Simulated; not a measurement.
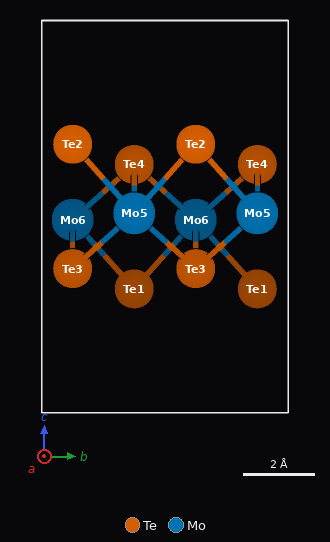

Figure 1. The input geometry (ball-and-stick view of the 1 × 2 repeat of the cell, with the vacuum cut short, along the a axis; atoms are numbered from 1 in the order of the input).

## Run report: MoTe$_{2}$, single-point calculation

- system: MoTe$_{2}$ (6 atoms in the cell)
- method: DFT PBEsol, scalar-relativistic, plane waves, PAW, no spin polarisation

The structure derives from a Materials Project entry. It belongs to a series of runs on one base structure; here: functional: PBEsol. Figures and captions count atoms from 1; the log counts them from 0 in places.

### Input file
```yaml
crystal:
  lattice:
    - [6.3616090156, 0.0, 0.0]
    - [0.0, 3.48040306, 0.0]
    - [-0.0857412231, 0.0, 36.1758904685]
  atoms:
    - { symbol: Te, position: [0.07915213, 0.75, 0.44347268] }
    - { symbol: Te, position: [0.92084787, 0.25, 0.55652732] }
    - { symbol: Te, position: [0.5707489, 0.25, 0.45929642] }
    - { symbol: Te, position: [0.4292511, 0.75, 0.54070358] }
    - { symbol: Mo, position: [0.81865244, 0.75, 0.50253463] }
    - { symbol: Mo, position: [0.18134756, 0.25, 0.49746537] }
basis:
  ecutwfc: 420
kpoints:
  mp_grid: { grid: [6, 10, 1] }
hamiltonian:
  xc: pbesol
scf:
  occupations: { method: gaussian, width: 0.1 }
output:
  forces: true
  stress: true
  eigenvalues: true
```

Machine: 1 thread of Arm Neoverse V1, 24 GiB of memory available, shared host.

Launch command:
```bash
dft run input.yaml --threads 1 --pin off --max-ram 2560MiB --backend cpu --events-out ev --progress --plain --runs-dir out
```

### Output
```
Engine: dft, aarch64-unknown-linux-gnu
Pseudopotentials: kind: paw
Pseudopotential: Te, paw, valence charge 16, recommended cutoff 420 eV (normal), Te.paw
Pseudopotential: Mo, paw, valence charge 14, recommended cutoff 420 eV (normal), Mo.paw
Functional definition: PBEsol
  exchange = pbesol_x
  correlation = pbesol_c
Crystal: 6 atoms, lattice volume = 800.969 Å³
Basis set: ecut = 420 eV, 15635 PW (Γ), exchange–correlation on 90×48×486 points (8 copies of the dense FFT grid, shifted against one another)
Bands: 56, of which v1, the nominal top of the filled ones, is band 46 counted from 1 (45 counted from 0)
Symmetry: 4 space group operations
Space group: P21/m (ITA 11), of the structure as read, at distance tolerance 9.3e-5 Å
k-points: 24 of 60
Non-local potential: Te, projectors of the file, l = 0: 2, l = 1: 2, l = 2: 2, l = 3: 2
Non-local potential: Mo, projectors of the file, l = 0: 3, l = 1: 2, l = 2: 2, l = 3: 1
PAW form: soft (Blöchl's): semilocal exchange-correlation on the pseudo side does not see the compensation charge
PAW frozen core: Te, regenerated for the run's functional, and the local potential with it (the file was generated under x = pbe(κ = 0.804, μ = 0.2195149727645171), c = pbe(β = 0.06672455060314922))
PAW frozen core: Mo, regenerated for the run's functional, and the local potential with it (the file was generated under x = pbe(κ = 0.804, μ = 0.2195149727645171), c = pbe(β = 0.06672455060314922))
PAW one-centre angular grid: Te, 590 points (default); XC on 64 Gauss nodes
PAW one-centre angular grid: Mo, 590 points (default); XC on 64 Gauss nodes
Initial density: superposition of atomic densities (neutral atoms: chi_scale 0, normalization atom), corrected by the library's trained network
Initial wavefunctions: pseudopotential atomic-orbital guess
Functional: x = pbesol(κ = 0.804, μ = 0.12345679012345678), c = pbesol(β = 0.046)
SCF iter   1: F=—  HF=-37402.418246 eV  |F-HF|=—  |Δ(HF+E_count)|=         —  Δρ=3.26e-3  dr2=1.77e-1  ethr=1.77e-3  ⟨swp⟩=11.0  Hψ=6213  notcnv=0
preconditioner: auto → LDOS  [metal: Δε(μ)=0.057 eV  Ē_g=7.183 eV  σ=0.100 eV  W_gap=0.31  n_scr=72 (ndim 8)  ℏωp=7.9 eV  f_vac=0.785  D(μ)=1.42/eV (n_scr^D=6)  β→1.0]
SCF iter   2: F=—  HF=-37402.499584 eV  |F-HF|=—  |Δ(HF+E_count)|=   8.13e-2  Δρ=5.27e-3  dr2=8.74e-1  ethr=1.92e-4  ⟨swp⟩=3.8  Hψ=3392  notcnv=0  defer=54  recentre
SCF iter   3: F=—  HF=-37402.407064 eV  |F-HF|=—  |Δ(HF+E_count)|=   9.25e-2  Δρ=1.46e-3  dr2=3.37e-2  ethr=1.92e-4  ⟨swp⟩=3.1  Hψ=2025  notcnv=0  defer=54
SCF iter   4: F=—  HF=-37402.406583 eV  |F-HF|=—  |Δ(HF+E_count)|=   4.81e-4  Δρ=1.41e-4  dr2=1.84e-4  ethr=3.66e-5  ⟨swp⟩=2.0  Hψ=1496  notcnv=0  defer=50
SCF iter   5: F=—  HF=-37402.406616 eV  |F-HF|=—  |Δ(HF+E_count)|=   3.38e-5  Δρ=4.63e-5  dr2=1.90e-5  ethr=2.00e-7  ⟨swp⟩=3.0  Hψ=2672  notcnv=0  defer=50
SCF iter   6: F=—  HF=-37402.406830 eV  |F-HF|=—  |Δ(HF+E_count)|=   2.13e-4  Δρ=1.50e-5  dr2=2.06e-6  ethr=2.07e-8  ⟨swp⟩=2.0  Hψ=2382  notcnv=0  defer=50
SCF iter   7: F=—  HF=-37402.406831 eV  |F-HF|=—  |Δ(HF+E_count)|=   1.04e-6  Δρ=4.78e-6  dr2=3.82e-7  ethr=2.24e-9  ⟨swp⟩=3.5  Hψ=2789  notcnv=0  defer=50
SCF iter   8: F=-37402.406831 eV  HF=-37402.406831 eV  |F-HF|=4.85e-8  |Δ(HF+E_count)|=   4.38e-8  Δρ=1.33e-6  dr2=9.41e-9  ethr=1.09e-10  ⟨swp⟩=17.3  Hψ=6147  notcnv=0
SCF 1 converged in 8 iterations: F = -37402.406831 eV  dr2 = 9.41e-9
  greatest PAW one-centre occupation: 0.999 electrons in one spin orbital (limit 2), on the Mo atom at site 5 (counted from 0), in its partial waves of l = 0
```

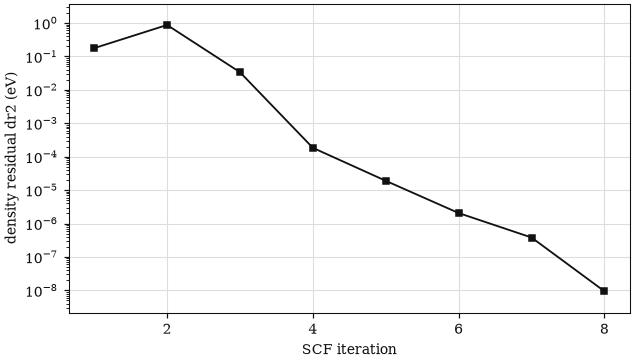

Figure 2. Convergence of the self-consistent field: density residual dr2 against the SCF iteration. The residual comes down, with one marked jump up, by a factor of about 5, at step 2.

```
SCF converged after 8 iterations
Free energy (F): -37402.406831 eV
Harris-Foulkes:  -37402.406831 eV  (|F-HF|=4.85e-8)
Internal energy: -37402.399276 eV  (E = F + TS)
E sigma→0 (E₀):  -37402.403053 eV
Entropy (-TS):   -0.007555 eV (-1.259 meV/atom)
Fermi energy:    -1.421349 eV
--- Per-component energies (eV) ---
  E_band       = -2430.521344
  E_kinetic    = 1606.635852
  E_local      = -157203.533455  (includes V_loc(G=0)·N_el)
  E_nonlocal   = -940.282748
  E_hartree    = 78396.828420
  E_xc         = -858.224858
  E_vxc        = -873.494460  (∫ρ·V_xc dr)
  E_paw        = -24628.074319  (= ΣΔE_a)
  E_vpaw       = -1813.503836  (= ΣTr[D̂ρ^β])
  E_aug_tail   = -0.000667  (compensation charges beyond the density's cutoff)
  E_ewald      = 66222.334639
  E_core_change = 1.917859  (= ΣΔE_core)
  E_smearing   = -0.007555  (= −TS)
  E_closure    = -0.000000  (closes the sum)
  Σ components = -37402.406831   (vs F -37402.406831, Δ=0.00e0)
--- Forces (eV/Å), atoms counted from 1 ---
  atom   1  Te    -0.00390501     0.00000000     0.20181779
  atom   2  Te     0.00390501     0.00000000    -0.20181779
  atom   3  Te    -0.04312226     0.00000000     0.22619422
  atom   4  Te     0.04312226     0.00000000    -0.22619422
  atom   5  Mo     0.06684789     0.00000000     0.06630194
  atom   6  Mo    -0.06684789     0.00000000    -0.06630194
  max |Σ_I F_I| component: 0.00e0 eV/Å
--- Stress (GPa, compression-positive) ---
       -0.644852       0.000000       0.031051
        0.000000      -0.702933       0.000000
        0.031051       0.000000      -0.295970
  P = ⅓ Tr σ = -0.5479 GPa (-5.479 kbar)
--- Band table (eV; the first three rows and the last of 24) ---
  k-point 0: bands = ["-62.3882", "-62.3306", "-38.2821", "-38.2747", "-38.2639", "-38.2631", "-38.2336", "-38.2262", "-38.2139", "-38.1992", "-38.1892", "-38.1866", "-38.1218", "-38.1188", "-38.1064", "-38.1042", "-38.0571", "-38.0463", "-38.0095", "-38.0019", "-37.9925", "-37.9883", "-36.6474", "-36.5744", "-36.5370", "-36.4173", "-36.3680", "-36.2255", "-14.2674", "-13.3109", "-12.5017", "-12.2870", "-7.0534", "-6.3949", "-6.0836", "-5.3608", "-4.1533", "-3.9018", "-3.7843", "-3.3934", "-3.1180", "-2.7424", "-2.3975", "-2.0457", "-1.7564", "-1.2904", "-0.8237", "-0.3733", "0.2507", "0.6550", "0.7964", "1.8045", "1.9413", "1.9518", "2.5576", "2.8642"]
  k-point 1: bands = ["-62.3863", "-62.3315", "-38.2802", "-38.2725", "-38.2643", "-38.2642", "-38.2344", "-38.2272", "-38.2134", "-38.1994", "-38.1893", "-38.1868", "-38.1196", "-38.1168", "-38.1075", "-38.1052", "-38.0576", "-38.0474", "-38.0094", "-38.0020", "-37.9922", "-37.9881", "-36.6460", "-36.5873", "-36.5311", "-36.4279", "-36.3620", "-36.2263", "-14.1563", "-13.2408", "-12.4509", "-12.2158", "-6.9390", "-6.2710", "-6.0412", "-5.3132", "-4.2630", "-4.0892", "-3.9049", "-3.5375", "-3.1355", "-2.7231", "-2.4627", "-2.2625", "-1.7837", "-1.4314", "-1.3909", "-0.1405", "0.4361", "0.4820", "0.6269", "1.1643", "1.4834", "1.8709", "2.7442", "3.0055"]
  k-point 2: bands = ["-62.3808", "-62.3342", "-38.2761", "-38.2678", "-38.2660", "-38.2644", "-38.2365", "-38.2301", "-38.2119", "-38.2001", "-38.1895", "-38.1873", "-38.1142", "-38.1121", "-38.1094", "-38.1076", "-38.0586", "-38.0501", "-38.0091", "-38.0025", "-37.9914", "-37.9877", "-36.6459", "-36.6183", "-36.5161", "-36.4477", "-36.3500", "-36.2311", "-13.8334", "-13.0414", "-12.3159", "-12.0291", "-6.6296", "-6.0729", "-5.8238", "-5.2362", "-4.7140", "-4.4334", "-4.1292", "-4.0249", "-3.2148", "-3.0276", "-2.9455", "-2.5063", "-2.1571", "-1.7764", "-1.4442", "-0.3441", "0.3233", "0.4450", "0.6101", "0.6362", "1.3505", "1.8072", "3.0909", "3.3837"]
  k-point 23: bands = ["-62.3540", "-62.3540", "-38.2756", "-38.2756", "-38.2535", "-38.2535", "-38.2400", "-38.2400", "-38.2053", "-38.2053", "-38.1887", "-38.1887", "-38.1148", "-38.1148", "-38.0979", "-38.0979", "-38.0591", "-38.0591", "-38.0053", "-38.0053", "-37.9878", "-37.9878", "-36.6929", "-36.6929", "-36.4653", "-36.4653", "-36.2842", "-36.2842", "-12.3284", "-12.3284", "-11.9127", "-11.9127", "-7.1534", "-7.1534", "-6.1102", "-6.1102", "-4.7563", "-4.7563", "-3.8296", "-3.8296", "-3.7373", "-3.7373", "-3.1676", "-3.1676", "-2.3046", "-2.3046", "-0.3682", "-0.3682", "0.4414", "0.4414", "0.8399", "0.8399", "1.9814", "1.9814", "3.0607", "3.0607"]
```

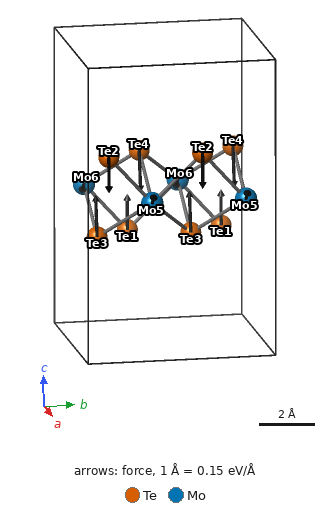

Figure 3. Forces on the atoms as black arrows (ball-and-stick view of the 1 × 2 repeat of the cell, with the vacuum cut short, seen slightly off an axis; atoms are numbered from 1 in the order of the input). The largest act on Te3, Te4 (0.23 eV/Å); Te1, Te2 (0.20 eV/Å); Mo5, Mo6 (0.09 eV/Å). The geometry is not a stationary point of this energy.

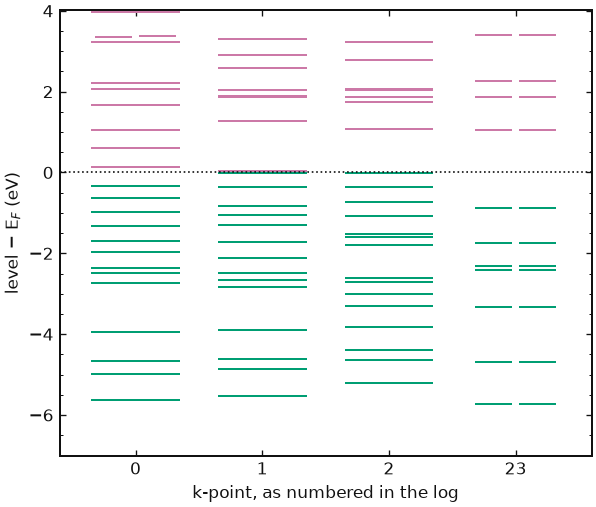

Figure 4. Kohn–Sham levels near the Fermi level (dotted) at the few k-points that the log prints; levels within 0.02 eV of each other stand side by side. The system is metallic on the full mesh.

### Summary

```tsv
quantity	value
outcome	converged
space group (tolerance 0.01 Å)	P2₁/m (11)
electrons treated	92
free energy	−37402.4068 eV
Fermi energy	−1.421 eV
gap on the k-point mesh	none (metallic)
pressure	−0.55 GPa
largest force (length of the vector)	0.230 eV/Å
wall time	66 s
peak memory	1.2 GiB
```
